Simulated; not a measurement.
# NaHg2: single-point calculation

NaHg2 (P6/mmm, 3 atoms in the cell), computed with DFT, PBE, plane waves, PAW, spin-orbit coupling.

The structure derives from an entry of the Crystallography Open Database. Figures and captions count atoms from 1; the log counts them from 0 in places.

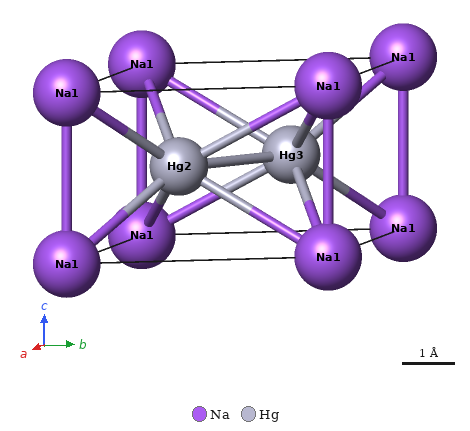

*The structure as given in the input (ball-and-stick view of the cell of the calculation, set on other vectors, seen slightly off an axis; atoms are numbered from 1 in the order of the input).*

The input:
```yaml
crystal:
  lattice:
    - [5.1819228039, 0.0, 0.0]
    - [-2.5909614019, 5.579147871, 0.0]
    - [0.0, -1.9694132978, 2.6662819187]
  atoms:
    - { symbol: Na, position: [0.0, 0.0, 0.0] }
    - { symbol: Hg, position: [0.6666666667, 0.3333333333, 0.8333333333] }
    - { symbol: Hg, position: [0.3333333333, 0.6666666667, 0.1666666667] }
basis:
  ecutwfc: 420
kpoints:
  mp_grid: { grid: [8, 6, 13] }
hamiltonian:
  xc: pbe
scf:
  occupations: { method: gaussian, width: 0.1 }
output:
  forces: true
  eigenvalues: true
  stress: true
magnetization:
  noncollinear: true
  spin_orbit: true
accuracy: low
```

Hardware: 4 threads of Intel Xeon @ 2.90GHz (Ice Lake), 64 GiB of memory available, shared host.

Launch command:
```bash
dft run input.yaml --threads 4 --pin off --max-ram 10240MiB --backend cpu --events-out ev --progress --plain --runs-dir out
```

What the program printed:
```
Warning: crystal.symmetry: narrowed to the stabiliser of the k-point mesh — unitary ops 24 → 2, anti-unitary 24 → 2; excluded 44 operations that carry a point of the 8×6×13 mesh (shift [0, 0, 0]) off the mesh (the run samples exactly the mesh kpoints.mp_grid names, as under crystal.symmetry.detect: false, and its converged state has the mesh's symmetry, not the crystal's; ε∞, the Born charges and the force constants of a linear response (`dielectric:` by the response, `phonons.method: dfpt`) are averaged over those of the crystal's operations that the state keeps within a tolerance, where `mesh_tensors`, `unaveraged_element` or `gamma_mean_max_change_ev_ang2` stands beside them; a row that `dielectric.field_direction` solves alone is averaged likewise, with nothing beside; a Γ-centred mesh of equal divisions is mapped onto itself by every operation and keeps the whole group, as does a half-shifted one under kpoints.further_shifts: images)
Engine: dft, x86_64-unknown-linux-gnu
Pseudopotentials: kind: paw_fr
Pseudopotential: Na, paw_fr, valence charge 9, recommended cutoff 420 eV (normal), Na.paw#standard-fr
Pseudopotential: Hg, paw_fr, valence charge 20, recommended cutoff 420 eV (normal), Hg.paw#standard-fr
Functional definition: PBE
  parameter kappa = 0.804
  parameter beta = 0.06672455060314922
  exchange = pbe_x(kappa = kappa, mu = beta*pi^2/3)
  correlation = pbe_c(beta = beta)
non-collinear run that drives no moment, with spin-orbit: no starting moment large enough to seed its density (crystal.atoms[].spin), no starting occupations that ask for one, no magnetisation constraint and no magnetic field, so the semilocal B_xc is pinned to zero
Crystal: 3 atoms, lattice volume = 77.084 Å³
Basis set: ecut = 420 eV, 1493 PW (Γ), exchange–correlation on 72×90×48 points (8 copies of the dense FFT grid, shifted against one another)
Bands: 60, of which v1, the nominal top of the filled ones, is band 49 counted from 1 (48 counted from 0)
Symmetry: 2 space group operations + 2 with time reversal
k-points: 314 of 624
Projection manifold: j_resolved (fully-relativistic pseudo-atomic orbitals)
Non-local potential: Na, projectors of the file, l = 0: 3, l = 1: 4, l = 2: 2
Non-local potential: Hg, projectors of the file, l = 0: 3, l = 1: 4, l = 2: 4, l = 3: 2
PAW form: soft (Blöchl's): semilocal exchange-correlation on the pseudo side does not see the compensation charge
PAW one-centre angular grid: Na, 110 points (default); XC on 185 of its mesh's 2595 points in the sphere
PAW one-centre angular grid: Hg, 590 points (default); XC on 64 Gauss nodes
Initial density: superposition of atomic densities (chi_scale 0.1, normalization cell, long waves kept (reshape's long-wave potential 0.00 eV rms))
Initial wavefunctions: pseudopotential atomic-orbital guess
Functional: x = pbe(κ = 0.804, μ = 0.2195149727645171), c = pbe(β = 0.06672455060314922)
SCF iter   1: F=—  HF=-29196.781874 eV  |F-HF|=—  |Δ(HF+E_count)|=         —  Δρ=5.53e-2  dr2=3.75e0  dr2_m=0.00e0 (ungated)  ethr=3.10e-3  |M|=0.00e0 ∫|m|=0.00e0 μB  |m|>n=0.0e0 m-floor=0.0e0 τ_xc=0.0e0  β_m=0.30  ⟨swp⟩=8.5  Hψ=43648  notcnv=0  defer=134
preconditioner: auto → Kerker (q_TF=auto, 2.530 Å⁻¹)  [metal: Δε(μ)=0.010 eV  Ē_g=9.425 eV  σ=0.100 eV  W_gap=0.06  n_scr=26 (ndim 8)  ℏωp=21.1 eV  f_vac=0.000  D(μ)=1.46/eV (n_scr^D=6)]
spin=Noncollinear: Kerker preconditioning applied to the charge; magnetization (m_x, m_y, m_z) channels mix plain (no charge-response kernel on spin).
SCF iter   2: F=—  HF=-29196.154526 eV  |F-HF|=—  |Δ(HF+E_count)|=   6.27e-1  Δρ=3.78e-2  dr2=2.12e0  dr2_m=0.00e0 (ungated)  ethr=3.10e-3  |M|=0.00e0 ∫|m|=0.00e0 μB  |m|>n=0.0e0 m-floor=0.0e0 τ_xc=0.0e0  β_m=0.63  ⟨swp⟩=2.0  Hψ=11901  notcnv=0  defer=1516
SCF iter   3: F=—  HF=-29195.425874 eV  |F-HF|=—  |Δ(HF+E_count)|=   7.29e-1  Δρ=1.08e-2  dr2=1.89e-1  dr2_m=0.00e0 (ungated)  ethr=3.10e-3  |M|=0.00e0 ∫|m|=0.00e0 μB  |m|>n=0.0e0 m-floor=0.0e0 τ_xc=0.0e0  β_m=0.81  ⟨swp⟩=3.0  Hψ=15071  notcnv=0  defer=1516
SCF iter   4: F=—  HF=-29195.355025 eV  |F-HF|=—  |Δ(HF+E_count)|=   7.08e-2  Δρ=4.40e-3  dr2=4.18e-2  dr2_m=0.00e0 (ungated)  ethr=3.87e-4  |M|=0.00e0 ∫|m|=0.00e0 μB  |m|>n=0.0e0 m-floor=0.0e0 τ_xc=0.0e0  β_m=0.85  ⟨swp⟩=3.1  Hψ=18994  notcnv=0  defer=1546
SCF iter   5: F=—  HF=-29195.338080 eV  |F-HF|=—  |Δ(HF+E_count)|=   1.69e-2  Δρ=1.68e-3  dr2=4.67e-3  dr2_m=0.00e0 (ungated)  ethr=8.52e-5  |M|=0.00e0 ∫|m|=0.00e0 μB  |m|>n=0.0e0 m-floor=0.0e0 τ_xc=0.0e0  β_m=0.92  ⟨swp⟩=2.4  Hψ=13075  notcnv=0  defer=1546
SCF iter   6: F=—  HF=-29195.337420 eV  |F-HF|=—  |Δ(HF+E_count)|=   6.60e-4  Δρ=6.73e-4  dr2=3.58e-4  dr2_m=0.00e0 (ungated)  ethr=9.53e-6  |M|=0.00e0 ∫|m|=0.00e0 μB  |m|>n=0.0e0 m-floor=0.0e0 τ_xc=0.0e0  β_m=0.96  ⟨swp⟩=2.0  Hψ=13639  notcnv=0  defer=1546
SCF iter   7: F=—  HF=-29195.337569 eV  |F-HF|=—  |Δ(HF+E_count)|=   1.49e-4  Δρ=1.42e-4  dr2=1.25e-5  dr2_m=0.00e0 (ungated)  ethr=7.30e-7  |M|=0.00e0 ∫|m|=0.00e0 μB  |m|>n=0.0e0 m-floor=0.0e0 τ_xc=0.0e0  β_m=0.98  ⟨swp⟩=2.0  Hψ=13965  notcnv=0  defer=1546
SCF iter   8: F=—  HF=-29195.337613 eV  |F-HF|=—  |Δ(HF+E_count)|=   4.41e-5  Δρ=3.60e-5  dr2=1.38e-6  dr2_m=0.00e0 (ungated)  ethr=2.56e-8  |M|=0.00e0 ∫|m|=0.00e0 μB  |m|>n=0.0e0 m-floor=0.0e0 τ_xc=0.0e0  β_m=0.99  ⟨swp⟩=2.0  Hψ=14580  notcnv=0  defer=1546
SCF iter   9: F=—  HF=-29195.337614 eV  |F-HF|=—  |Δ(HF+E_count)|=   4.78e-7  Δρ=1.50e-5  dr2=2.82e-7  dr2_m=0.00e0 (ungated)  ethr=2.81e-9  |M|=0.00e0 ∫|m|=0.00e0 μB  |m|>n=0.0e0 m-floor=0.0e0 τ_xc=0.0e0  β_m=1.00  ⟨swp⟩=2.0  Hψ=13851  notcnv=0  defer=1546
SCF iter  10: F=-29195.337614 eV  HF=-29195.337614 eV  |F-HF|=7.97e-9  |Δ(HF+E_count)|=   5.71e-8  Δρ=5.92e-6  dr2=3.29e-8  dr2_m=0.00e0 (ungated)  ethr=2.04e-10  |M|=0.00e0 ∫|m|=0.00e0 μB  |m|>n=0.0e0 m-floor=0.0e0 τ_xc=0.0e0  ⟨swp⟩=11.4  Hψ=39204  notcnv=0
SCF 1 converged in 10 iterations: F = -29195.337614 eV  dr2 = 3.29e-8
  greatest PAW one-centre occupation: 1.000 electrons in one spin orbital (limit 2), on the Hg atom at site 2 (counted from 0), in its partial waves of l = 0
```

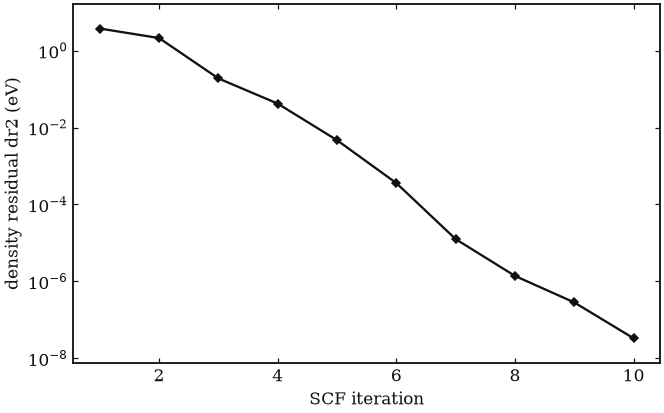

*Convergence of the self-consistent field: density residual dr2 against the SCF iteration.*

The residual falls at every step.

```
SCF converged after 10 iterations
Magnetization: |M| = 0.0000 μB,  M = (+0.0000, +0.0000, +0.0000) μB
Absolute magnetization: 0.0000 μB (∫|m|)
  site 0: m = (+0.0000, +0.0000, +0.0000) μB, |m| = 0.0000 μB  (R = 1.37 Å)
  site 1: m = (+0.0000, +0.0000, +0.0000) μB, |m| = 0.0000 μB  (R = 1.23 Å)
  site 2: m = (+0.0000, +0.0000, +0.0000) μB, |m| = 0.0000 μB  (R = 1.23 Å)
Free energy (F): -29195.337614 eV
Harris-Foulkes:  -29195.337614 eV  (|F-HF|=7.97e-9)
Internal energy: -29195.330431 eV  (E = F + TS)
E sigma→0 (E₀):  -29195.334023 eV
Entropy (-TS):   -0.007182 eV (-2.394 meV/atom)
Fermi energy:    10.016956 eV
--- Per-component energies (eV) ---
  E_band       = -1149.114896
  E_kinetic    = 1329.720962
  E_local      = -7151.085447  (includes V_loc(G=0)·N_el)
  E_nonlocal   = 227.313646
  E_hartree    = 2965.461879
  E_xc         = -481.505004
  E_vxc        = -576.854058  (∫ρ·V_xc dr)
  E_paw        = -20211.450091  (= ΣΔE_a)
  E_vpaw       = -909.124600  (= ΣTr[D̂ρ^β])
  E_aug_tail   = 0.001717  (compensation charges beyond the density's cutoff)
  E_ewald      = -5873.788093
  E_smearing   = -0.007182  (= −TS)
  E_closure    = -0.000000  (closes the sum)
  Σ components = -29195.337614   (vs F -29195.337614, Δ=0.00e0)
--- Forces (eV/Å), atoms counted from 1 ---
  atom   1  Na     0.00000000     0.00000000     0.00000000
  atom   2  Hg     0.00617778     0.00350662     0.00238932
  atom   3  Hg    -0.00617778    -0.00350662    -0.00238932
  max |Σ_I F_I| component: 0.00e0 eV/Å
--- Stress (GPa, compression-positive) ---
       -0.869783      -0.059721       0.102596
       -0.059721      -0.625475      -0.359634
        0.102596      -0.359634      -0.285838
  P = ⅓ Tr σ = -0.5937 GPa (-5.937 kbar)
--- Band table (eV; the first three rows and the last of 314) ---
  k-point 0: bands = ["-104.6968", "-104.6968", "-104.6947", "-104.6947", "-66.7697", "-66.7697", "-66.7610", "-66.7610", "-48.5219", "-48.5219", "-48.4755", "-48.4755", "-48.4740", "-48.4740", "-48.4650", "-48.4650", "-42.6456", "-42.6456", "-14.6757", "-14.6757", "-14.4990", "-14.4990", "-14.4949", "-14.4949", "1.8665", "1.8665", "1.9696", "1.9696", "2.0658", "2.0658", "2.1440", "2.1440", "2.3940", "2.3940", "3.5952", "3.5952", "3.7811", "3.7811", "3.8586", "3.8586", "3.8912", "3.8912", "3.9904", "3.9904", "4.3965", "4.3965", "9.6765", "9.6765", "10.8377", "10.8377", "11.6682", "11.6682", "13.4638", "13.4638", "13.6485", "13.6485", "13.7242", "13.7242", "17.1779", "17.1779"]
  k-point 1: bands = ["-104.6967", "-104.6967", "-104.6947", "-104.6947", "-66.7697", "-66.7697", "-66.7612", "-66.7612", "-48.5213", "-48.5213", "-48.4780", "-48.4780", "-48.4726", "-48.4726", "-48.4656", "-48.4656", "-42.6454", "-42.6454", "-14.6767", "-14.6767", "-14.5012", "-14.5012", "-14.4945", "-14.4945", "1.8807", "1.8807", "1.9652", "1.9652", "2.0762", "2.0762", "2.1290", "2.1290", "2.5355", "2.5355", "3.5969", "3.5969", "3.8051", "3.8051", "3.8401", "3.8401", "3.9107", "3.9107", "3.9889", "3.9889", "4.3763", "4.3763", "9.3292", "9.3292", "10.9893", "10.9893", "11.7918", "11.7918", "13.2352", "13.2352", "13.8633", "13.8633", "14.5285", "14.5285", "16.2809", "16.2809"]
  k-point 2: bands = ["-104.6966", "-104.6966", "-104.6948", "-104.6948", "-66.7695", "-66.7695", "-66.7617", "-66.7617", "-48.5197", "-48.5197", "-48.4818", "-48.4818", "-48.4719", "-48.4719", "-48.4674", "-48.4674", "-42.6449", "-42.6449", "-14.6797", "-14.6797", "-14.5070", "-14.5070", "-14.4935", "-14.4935", "1.9111", "1.9111", "1.9543", "1.9543", "2.0903", "2.0903", "2.1135", "2.1135", "2.9131", "2.9131", "3.5912", "3.5912", "3.8233", "3.8233", "3.8782", "3.8782", "3.9503", "3.9503", "4.0129", "4.0129", "4.3326", "4.3326", "8.7687", "8.7687", "11.0458", "11.0458", "11.9856", "11.9856", "13.6522", "13.6522", "14.4508", "14.4508", "14.9082", "14.9082", "15.8352", "15.8352"]
  k-point 313: bands = ["-104.6959", "-104.6959", "-104.6952", "-104.6952", "-66.7680", "-66.7680", "-66.7651", "-66.7651", "-48.5093", "-48.5093", "-48.4957", "-48.4957", "-48.4787", "-48.4787", "-48.4727", "-48.4727", "-42.6424", "-42.6424", "-14.6985", "-14.6985", "-14.5301", "-14.5301", "-14.4882", "-14.4882", "1.9013", "1.9013", "1.9163", "1.9163", "2.0405", "2.0405", "2.0620", "2.0620", "3.3829", "3.3829", "3.5559", "3.5559", "3.9442", "3.9442", "4.1246", "4.1246", "4.4383", "4.4383", "4.4695", "4.4695", "7.0831", "7.0831", "7.9288", "7.9288", "9.9724", "9.9724", "11.0879", "11.0879", "11.9754", "11.9754", "13.5096", "13.5096", "15.2862", "15.2862", "16.9408", "16.9408"]
```

Summary:

- outcome: converged
- space group (tolerance 0.01 Å): P6/mmm (191)
- electrons treated: 49
- free energy: −29195.3376 eV
- Fermi energy: 10.017 eV
- gap on the k-point mesh: none (metallic)
- net moment of the cell: 0.00 μB
- integrated absolute moment: 0.00 μB
- pressure: −0.59 GPa
- largest force (length of the vector): 0.007 eV/Å
- wall time: 34 s (CPU time 2.2 min)
- peak memory: 2 GiB

Notes:

Settings chosen away from the usual ones: accuracy set to low. These settings are looser than, or depart from, a standard set-up, so the numbers are not reference values for this system. The program warns: the k-point mesh lowers the symmetry that the run can use. The input asks for low accuracy.
